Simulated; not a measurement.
# Bands, cutoff and cost in G0W0 for Mg2Si (Fm-3m), part 2 of 2

Aim: see how the G0W0 gap of Mg2Si (Fm-3m) on PBE moves with empty bands and screening cutoff, and what each rung costs.

G0W0 on PBE, plane waves, PAW; PAW set soft_1. Known limits of the many-body steps: not at the basis limit; mesh may overstate the screening; coarse k mesh.

So far. Step 4 (411 empty bands, screening to 200 eV): Against the run with 4×4×4 mesh, 191 empty bands, screening to 120 eV, PAW set soft_1 files, the gap moves by +0.04 eV. Step 5 (Changing the frequency model: 4×4×4 mesh, 191 empty …): Against the run with 4×4×4 mesh, 191 empty bands, screening to 120 eV, PAW set soft_1 files, the gap moves by −0.03 eV.

### Step 6. Changing the files: 4×4×4 mesh, 191 empty bands, screening to 120 eV, hard PAW files

Other atomic data (hard PAW) test the pseudisation: the cutoff goes from 420 to 620 eV, with the same valence electrons.

This step: G0W0 on PBE, plane waves, PAW.

input.yaml

```yaml
crystal:
  lattice:
    - [0.0, 3.175, 3.175]
    - [3.175, 0.0, 3.175]
    - [3.175, 3.175, 0.0]
  atoms:
    - { symbol: Mg, position: [0.25, 0.25, 0.25] }
    - { symbol: Mg, position: [0.75, 0.75, 0.75] }
    - { symbol: Si, position: [0.0, 0.0, 0.0] }
kpoints:
  mp_grid: { grid: [4, 4, 4] }
hamiltonian:
  xc: pbe
  pseudopotentials: { kind: paw, source: dft }
scf:
  occupations: { method: fixed }
gw:
  n_empty_bands: 191
  ecut_chi: 120
  qp_bands: [v2, c2]
  qp_kpoints: band_edges
  screening: { model: contour_deformation }
```

Run with:

```
dft run input.yaml --threads 3 --pin off --max-ram 92160MiB --backend cuda --events-out ev --progress --plain --runs-dir out --devices 1 --max-vram 13GiB
```

Numbers of over 12 decimals in the logs are rounded to 6 here.

The program printed:

```text
GPUs: using 1 of 1 available (devices: 1).
[...]
GPU FFT provider: cuFFT
GPU libraries: cuBLAS 13.8.2, cuFFT 12.4.0, cuSOLVER 12.3.4
Crystal: 3 atoms, lattice volume = 64.012 Å³
Basis set: ecut = 620 eV, 2229 PW (Γ)
Bands: 16, of which v1, the nominal top of the filled ones, is band 12 counted from 1 (11 counted from 0)
Symmetry: 48 space group operations
[...]
k-points: 8 of 64
[...]
1    14      8.9015    -5.3818    -4.2094    -9.5963  0.7420     8.9066     8.9066  root
[...]
6    11      3.9586   -12.8799     1.6825   -10.6839  0.7210     3.4399     3.4451  root
     6    12      3.9586   -12.8799     1.6825   -10.6839  0.7210     3.4399     3.4451  root
     6    13      6.0855    -4.7628    -3.4616    -8.1001  0.7639     5.9613     5.9612  root
     6    14      6.2882    -6.2555    -3.5425    -9.8115  0.7578     6.3018     6.3018  root
[key lines of the parts left out:]
SCF converged after 6 iterations
Free energy (F): -4483.715691 eV
Fermi energy:    5.913153 eV
```

It took 16 s on 1 × NVIDIA H100 80GB HBM3 (shared by 6 runs) with 3 threads of AMD EPYC 7R13 (Zen 3), shared host; peak memory 1.1 GiB; 12 s of CPU time.

This step gave:

| Property | Result |
| --- | --- |
| bands summed | 203 |
| RPA ε∞ on this mesh (eigenvalues) | 28.29, 28.29, 28.29 |
| plane waves in the screening matrix | 181 |
| G0W0 gap on the mesh | 0.5248 eV |
| k of the valence top | 0, 0, 0 |
| k of the conduction bottom | 0, -0.5, -0.5 |
| starting gap on the mesh | 0.1724 eV |
| least direct G0W0 gap on the computed points | 2.362 eV |

Against the run with 4×4×4 mesh, 191 empty bands, screening to 120 eV, PAW set soft_1 files, the gap moves by +0.02 eV.

### Step 7. The runs together

Times are wall times on 1 × NVIDIA H100 80GB HBM3 (shared by 6 runs) with 3 threads of AMD EPYC 7R13 (Zen 3), shared host, good to a factor of about two.

| mesh | files | frequency | bands summed | cutoff (eV) | start (eV) | G0W0 (eV) | time | host memory (GiB) |
| --- | --- | --- | --- | --- | --- | --- | --- | --- |
| 4×4×4 | PAW set soft_1 | contour deformation | 79 | 60 | 0.173 | 0.373 | 9.7 s | 0.98 |
| 4×4×4 | PAW set soft_1 | contour deformation | 203 | 120 | 0.173 | 0.504 | 16 s | 1.1 |
| 4×4×4 | PAW set soft_1 | contour deformation | 423 | 200 | 0.173 | 0.547 | 15 s | 1.3 |
| 4×4×4 | PAW set soft_1 | plasmon pole | 203 | 120 | 0.173 | 0.478 | 13 s | 1.2 |
| 4×4×4 | hard PAW | contour deformation | 203 | 120 | 0.172 | 0.525 | 16 s | 1.1 |

The parts of the quasiparticle energy at the two band edges (eV; QP = start + Σx + Σc − Vxc):

```csv
run,edge,start,Σx,Σc,Vxc,Z,QP
79 bands,valence top,5.90,-12.59,1.05,-11.33,0.74,5.68
79 bands,conduction bottom,6.08,-4.77,-3.34,-8.10,0.76,6.06
203 bands,valence top,5.90,-12.59,0.80,-11.33,0.74,5.44
203 bands,conduction bottom,6.08,-4.77,-3.46,-8.10,0.76,5.94
423 bands,valence top,5.90,-12.59,0.73,-11.33,0.74,5.37
423 bands,conduction bottom,6.08,-4.77,-3.48,-8.10,0.76,5.92
```

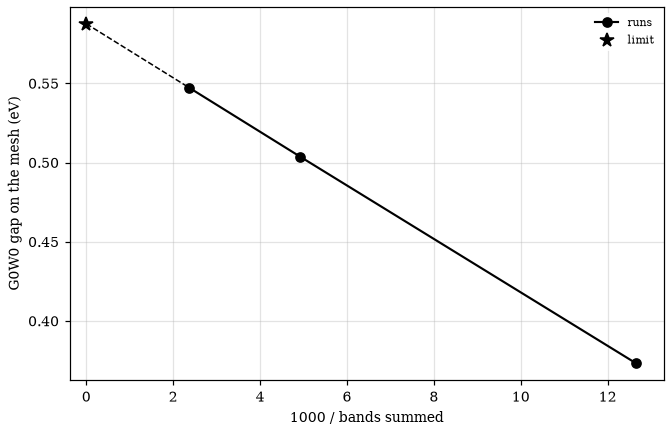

The gap against one over the number of bands; the dashed line carries the two highest rungs to the limit.

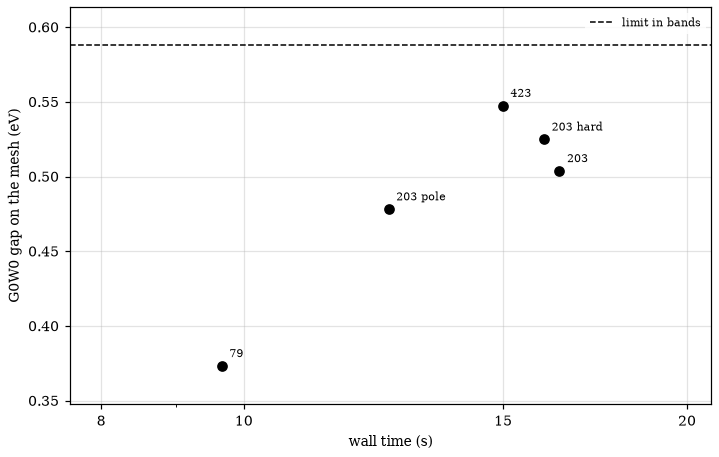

Result against wall time.

### Step 8. Results

* 79 bands, 60 eV: 0.373 eV
* 203 bands, 120 eV: 0.504 eV
* 423 bands, 200 eV: 0.547 eV
* estimated limit in bands and cutoff: 0.59 eV
* mesh and start: 4×4×4, PBE

What this shows: A line in one over the bands through the two highest rungs gives 0.59 eV, +0.04 eV from the top rung; the pair below gives 0.59 eV, in fair agreement. The rungs stand 0.21 eV (79 bands), 0.08 eV (203 bands) and 0.04 eV (423 bands) from it. From 79 to 423 bands the gap moves by +0.17 eV. Σc changes by −0.31 eV at the valence top and −0.14 eV at the conduction bottom, so the valence edge carries most of the change. The plasmon-pole model gives −0.03 eV against contour deformation, 8 % of the correction. Hard PAW files move the gap by +0.02 eV at equal bands and cutoff, −0.001 eV of it in the start. The cheapest rung within 0.1 eV of this estimate is that with 423 bands (15 s). The 4×4×4 mesh is coarse for this cell (its supercell is 18 Å along the shortest edge). The RPA ε∞ on it, from the PBE start, is 28.22; such meshes misread the long-range screening, most where the gap is narrow. The RPA ε∞ on this mesh reaches over 25; with a narrow direct gap a coarse mesh can overstate it, and the correction is then too small.

[Paths, hosts, dates, memory and timing lines, banners, echoed tables and standing remarks are left out of the program output.]

[Logs are printed without paths, hosts, clocks, repeated set-up lines and the standing remarks that a program may print on its own settings, such as how far it seeks lower states.]

[Runs of the session that timed out or met a known fault of the program may be left out.]

[Cells called generated may have been cut or substituted from an entry of the Crystallography Open Database or the Materials Project.]

[Hosts, paths, dates, database ids (printed as entryN), source tags and the programs' standing remarks are cut or masked in the printed files.]
